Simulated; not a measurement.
# HfH2 (singlet): inputs that go wrong at a displaced geometry (v1)

2 inputs are run for HfH2 (singlet) as typed; the log has to tell whether the result can be used and what must change.

Method: the settings change from run to run; program: unnamed code, Gaussian basis.

24 further runs of the same task are left out: 6 for a known fault of the program, 9 that didn't finish, 9 set aside as unsound or not needed. Runs told in other sessions of the task aren't counted.

**1. The geometry**

The geometry is a PBE0/def2-TZVP stationary point (not a proven minimum) with its atoms shifted at random (size 0.040 Å). No spin-orbit coupling is included. Elements past krypton take def2 core potentials.

3 atoms, charge 0, spin multiplicity 1.

Atoms are counted from 1 here; the program's logs count them from 0.

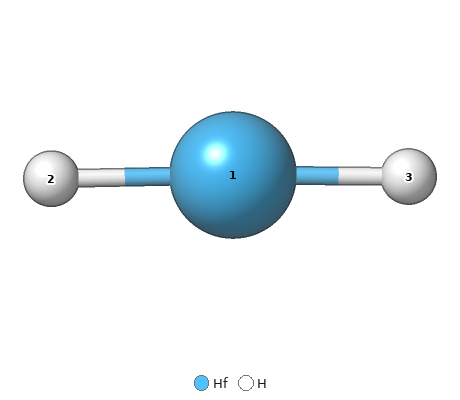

The structure; hafnium blue, hydrogen white; atoms are numbered from 1 in the order of the file.

As a file:

```mol
H2Hf
  3D, bonds by distance, orders not assigned

  3  2  0  0  0  0  0  0  0  0999 V2000
   -0.0154   -0.0090    0.0216 Hf  0  0
   -0.0163   -0.0252   -1.9013 H   0  0
    0.0317    0.0342    1.8797 H   0  0
  1  2  8  0
  1  3  8  0
M  END
```

**2. Attempt 1**

Input file in.yaml:

```yaml
crystal:
  periodic: [false, false, false]
  atoms:
    - {symbol: Hf, position_ang: [-0.015433, -0.009008, 0.021640]}
    - {symbol: H, position_ang: [-0.016266, -0.025151, -1.901313]}
    - {symbol: H, position_ang: [0.031698, 0.034159, 1.879673]}
basis:
  gaussian: {orbitals: def2-TZVP}
correlation: {active_space: {ras: {orbitals: [3, 0, 45], electrons: 26, max_holes: 2, max_particles: 2}, fixed_orbitals: true}}
```

The run is started by

```bash
> dft run in.yaml --threads 1 --pin off --events-out ev --progress --plain --max-ram 2393MiB
```

Output:

```text
Functional definition: HF
  name "HF"
  cite "Fock, Z. Phys. 61, 126 (1930) doi:10.1007/BF01340294"
  parent pbe
  exchange = exact_x
  correlation = 0
460 factors; integrals over basis functions are off by at most 1.3e-3 eV
mean field evaluation 1: about -1318.7496 eV, gradient 1.6e1 eV
mean field evaluation 2: about -1318.7524 eV, gradient 1.6e1 eV
mean field evaluation 4: about -1319.9406 eV, gradient 1.3e0 eV
mean field evaluation 8: about -1319.9577 eV, gradient 3.1e-5 eV
mean field -1319.95771832 eV, -48.5075514487 hartree, gradient 8.5e-7 eV, S^2 0.000000; 0 other end points of the search recorded, 0 dependent functions left out
reference -1319.95771832 eV, -48.5075514487 hartree; 7, 7 occupied and 45, 45 virtual orbitals, 460 factors
Error: 26 electrons in 48 orbitals form no window around the highest filled level of the reference
```

It took 0.63 s on 1 thread of Arm Neoverse N1, shared host.

**Diagnosis.** The run stopped with an error. The electron count of the restricted space is wrong. To mend it, count the correlated electrons again.

**3. Attempt 2**

Input file in.yaml:

```yaml
crystal:
  periodic: [false, false, false]
  atoms:
    - {symbol: Hf, position_ang: [-0.015433, -0.009008, 0.021640]}
    - {symbol: H, position_ang: [-0.016266, -0.025151, -1.901313]}
    - {symbol: H, position_ang: [0.031698, 0.034159, 1.879673]}
basis:
  gaussian: {orbitals: def2-mTZVP}
correlation: {active_space: {window: {electrons: 2, orbitals: 2}, states: [{multiplicity: 1, weights: [1, 1]}], root: 5}}
```

Launched as before.

Output:

```text
Error: the active space averages no state 5, counted from zero
```

Wall time 0.03 s (1 thread of Arm Neoverse N1, shared host).

**Diagnosis.** The run was refused. The root asked for lies beyond the states averaged. Fix: average more states or name a lower root.

**4. How the runs ended**

```
attempt                   level                ended                                                cause    time
      1          CISD/def2-TZVP  stopped by an error  the electron count of the restricted space is wrong  0.63 s
      2  CASSCF(2,2)/def2-mTZVP              refused   the root asked for lies beyond the states averaged  0.03 s
```

1 stopped by an error, 1 refused.
